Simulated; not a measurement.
**CoW$_{3}$: 5 runs along one coordinate**

System: CoW$_{3}$ (Pm-3m, 4 atoms in the cell).
Method: Kohn-Sham DFT of a periodic cell, PBEsol, built-in PAW, spin-polarised.

The 5 runs differ only in the geometry, by an even scaling of the cell at fixed fractional positions. The structure derives from a Materials Project entry.

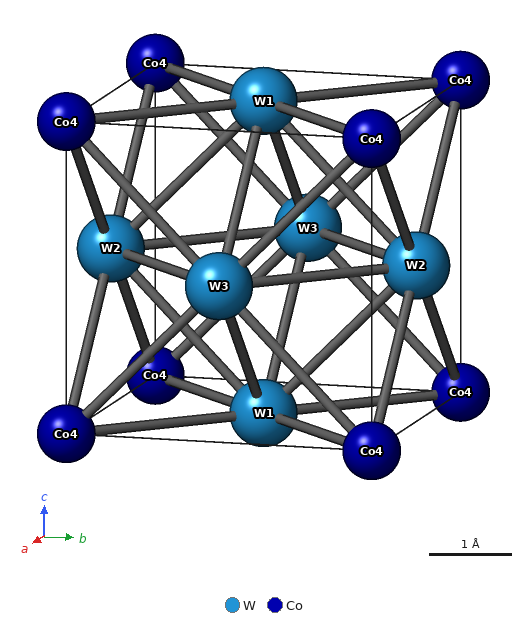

Figure 1. The structure of run 3 (ball-and-stick view of the cell of the calculation, seen slightly off an axis; atoms are numbered from 1 in the order of the input).

### Input of run 3
```yaml
crystal:
  lattice:
    - [3.907351, 0.0, 0.0]
    - [0.0, 3.907351, 0.0]
    - [0.0, 0.0, 3.907351]
  atoms:
    - { symbol: W, position: [0.5, 0.5, 0.0] }
    - { symbol: W, position: [0.5, 0.0, 0.5] }
    - { symbol: W, position: [0.0, 0.5, 0.5] }
    - { symbol: Co, position: [0.0, 0.0, 0.0], spin: 2.0 }
hamiltonian:
  xc: pbesol
  pseudopotentials: { kind: paw }
magnetization:
  spin_polarized: true
kpoints:
  mp_grid: { grid: [7, 7, 7] }
scf:
  occupations: { method: fermi_dirac, width: 0.05 }
output:
  forces: true
  stress: true
  eigenvalues: true
```

Command:
```bash
dft run input.yaml --threads 2 --pin off --max-ram 5632MiB --backend cpu --events-out ev --progress --plain --runs-dir out
```

Run 4 differs from it as follows:
```diff
-    - [3.907351, 0.0, 0.0]
-    - [0.0, 3.907351, 0.0]
-    - [0.0, 0.0, 3.907351]
+    - [3.9332282508, 0.0, 0.0]
+    - [0.0, 3.9332282508, 0.0]
+    - [0.0, 0.0, 3.9332282508]
```

### Results, with one run withheld

| run | volume per atom (Å³) | free energy per atom, from the lowest run given (meV) | pressure (GPa) |
| --- | --- | --- | --- |
| 1 | 14.019 | 4.04 | 7.68 |
| 2 | 14.615 | 0.00 | −5.05 |
| 3 | 14.914 | 14.54 | −10.45 |
| 4 | 15.212 | ? | ? |
| 5 | 15.809 | 111.38 | −23.52 |

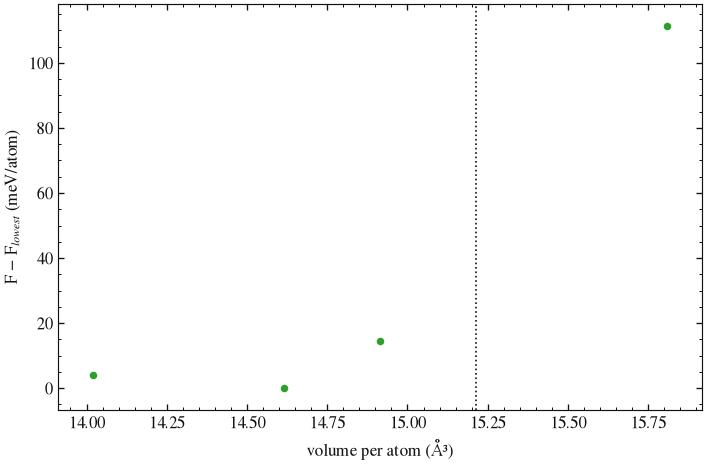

Figure 2. Free energy per atom of the runs given; the dotted line marks run 4.

Estimate the energy of run 4 from the others.

A quadratic polynomial in V^(−2/3) (the Birch–Murnaghan form), fitted to the 4 runs given, misses them by at most 0.04 meV per atom. With x = V^(−2/3) − 0.16577 Å⁻², it reads F = 8.6785 − 7282 x + 1.0495e+06 x² (meV per atom). At run 4 it gives 38.45 meV per atom, and the run itself gives 38.57. The slope of the fit gives a pressure −dF/dV of −15.26 GPa there, and the run prints −15.29 GPa. The fit has its minimum at 14.363 Å³ per atom, where V d²F/dV² gives 298 GPa: the bulk modulus at this level, since symmetry fixes the shape and the positions.

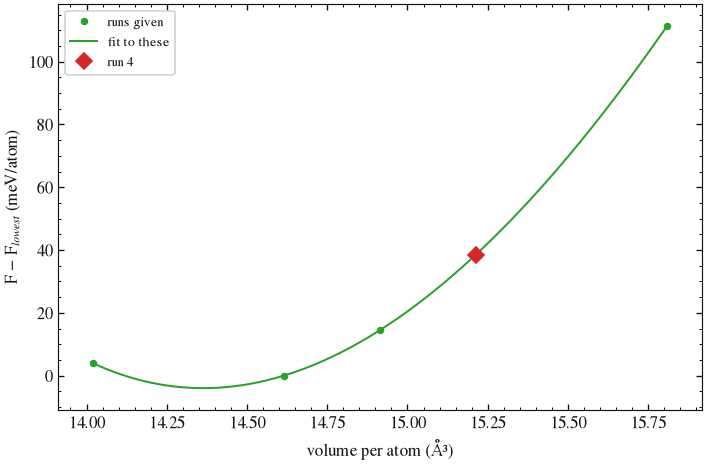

Figure 3. The fit and the withheld run.

### Output, shortened to warnings, some set-up lines, iterations and results (run 4)
```
WARN: the starting moments were not kept: the SCF closed with an absolute magnetisation of 5.7e-6 μB, where they sum to 2 μB in size (1 site). That is at most 0.1 of that sum. Measured as dr2_m measures the in/out step, that magnetisation stands 5.6e-11 eV from none, at or under the dr2_threshold of 1.0e-7 eV: it is no larger than a step whose dr2_m would equal this threshold. The system may hold …
Basis set: ecut = 420 eV, 1213 PW (Γ), exchange–correlation on 54×54×54 points (8 copies of the dense FFT grid, shifted against one another)
Symmetry: 48 space group operations
k-points: 20 of 343
Initial density: superposition of atomic densities (chi_scale 0.1, normalization cell)
[...]
SCF iter   1: F=—  HF=-35862.175062 eV  |F-HF|=—  |Δ(HF+E_count)|=         —  Δρ=8.70e-2 (↑8.70e-2 ↓3.68e-2)  dr2=2.89e0  dr2_m=1.53e0  M=0.919 μB ∫|m|=1.164 μB  β_m=0.30  …
SCF iter   2: F=—  HF=-35861.168136 eV  |F-HF|=—  |Δ(HF+E_count)|=    1.01e0  Δρ=5.48e-2 (↑4.87e-2 ↓5.48e-2)  dr2=1.26e0  dr2_m=1.23e0  M=0.726 μB ∫|m|=0.974 μB  β_m=0.56  …
SCF iter   3: F=—  HF=-35861.427138 eV  |F-HF|=—  |Δ(HF+E_count)|=   2.59e-1  Δρ=4.65e-2 (↑3.69e-2 ↓4.65e-2)  dr2=5.87e-1  dr2_m=8.84e-1  M=0.408 μB ∫|m|=0.676 μB  β_m=0.27  …
SCF iter   4: F=—  HF=-35861.552206 eV  |F-HF|=—  |Δ(HF+E_count)|=   1.25e-1  Δρ=2.62e-2 (↑2.21e-2 ↓2.62e-2)  dr2=2.01e-1  dr2_m=2.99e-1  M=0.248 μB ∫|m|=0.459 μB  β_m=0.63  …
SCF iter   5: F=—  HF=-35861.511608 eV  |F-HF|=—  |Δ(HF+E_count)|=   4.06e-2  Δρ=1.06e-2 (↑1.06e-2 ↓5.57e-3)  dr2=9.69e-2  dr2_m=3.78e-3  M=0.059 μB ∫|m|=0.133 μB  β_m=0.82  …
[... 31 lines ...]
SCF iter  22: F=—  HF=-35861.543482 eV  |F-HF|=—  |Δ(HF+E_count)|=   5.38e-7  Δρ=3.13e-5 (↑2.43e-5 ↓3.13e-5)  dr2=1.44e-6  dr2_m=1.51e-8  M=0.001 μB ∫|m|=0.001 μB  β_m=0.90  …
SCF iter  23: F=-35861.543482 eV  HF=-35861.543482 eV  |F-HF|=7.90e-8  |Δ(HF+E_count)|=   3.53e-8  Δρ=6.86e-6 (↑6.86e-6 ↓6.50e-6)  dr2=8.49e-8  dr2_m=5.43e-10  M=0.000 μB …
SCF iter  24: F=-35861.543482 eV  HF=-35861.543482 eV  |F-HF|=1.02e-10  |Δ(HF+E_count)|=   2.54e-9  Δρ=6.41e-7 (↑1.89e-7 ↓6.41e-7)  dr2=1.49e-10  dr2_m=6.49e-11  M=-0.000 μB …
SCF iter  25: F=-35861.543482 eV  HF=-35861.543482 eV  |F-HF|=1.24e-10  |Δ(HF+E_count)|=  5.82e-11  Δρ=2.70e-7 (↑2.41e-7 ↓2.70e-7)  dr2=1.39e-10  dr2_m=1.32e-12  M=0.000 μB …
SCF 2 converged in 25 iterations: F = -35861.543482 eV  dr2 = 1.39e-10
the search or the solves at the SCF's close seem to have found levels that the self-consistency loop had missed (the run counts 1). By its estimate they hold under 1e-12 electrons; where the run keeps them, the occupations were computed again with them
WARN: the starting moments were not kept: the SCF closed with an absolute magnetisation of 5.7e-6 μB, where they sum to 2 μB in size (1 site). That is at most 0.1 of that sum. Measured as dr2_m measures the in/out step, that magnetisation stands 5.6e-11 eV from none, at or under the dr2_threshold …
SCF converged after 14 iterations
Magnetization: -0.0000 μB (29.5000 up, 29.5000 down)
Absolute magnetization: 0.0000 μB (∫|ρ↑−ρ↓|, with the PAW one-centre terms)
Spin contamination: 0.0000 ħ² per cell (⟨S²⟩ above its minimum at these occupations)
Per-site moments (μB) at R_I (Å): [(1.984400206887618e-7, 1.1472501018392631), (1.9844002055846668e-7, 1.1472501018392631), (1.9844002054561136e-7, 1.1472501018392631), (-4.698815349860345e-6, 1.1472501018392631)]
Free energy (F): -35861.543482 eV
Harris-Foulkes:  -35861.543482 eV  (|F-HF|=7.28e-10)
Internal energy: -35861.507722 eV  (E = F + TS)
E sigma→0 (E₀):  -35861.525602 eV
Entropy (-TS):   -0.035760 eV (-8.940 meV/atom)
Fermi energy:    20.290487 eV
[...]
```

Warnings of the run: some starting moments were not kept. Spin–orbit coupling is left out, which matters for W.
